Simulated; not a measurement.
# How the atoms sit in SrMoO₄

SrMoO₄ (space group I4₁/a, No. 88), a = 5.317 Å and c = 11.640 Å. Cell and atoms were relaxed with LDA.

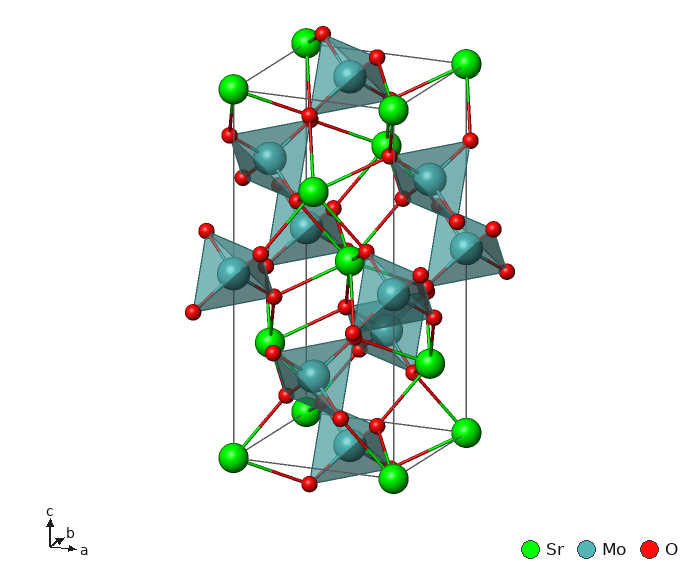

The Mo atoms sit inside the shaded polyhedra. The frame is the conventional cell. Atoms beyond the cell are drawn where they complete the neighbours of those inside.

Around each Sr lie eight O, 2.51–2.54 Å away. Around each Mo lie four O, at the corners of a tetrahedron, 1.77 Å away. No two MoO₄ tetrahedra have an atom in common. Each O is bound to one Mo and two Sr. The bonds link all atoms into one three-dimensional net.

With 4 formula units in a cell of 329.0 Å³ the density is 5.00 g/cm³.

The run (cell relaxation, LDA, SrMoO4, 12 atoms, k-mesh 6×6×6, cutoff 420 eV) took 2.8 min on 4 threads of AMD EPYC 7571, shared host.
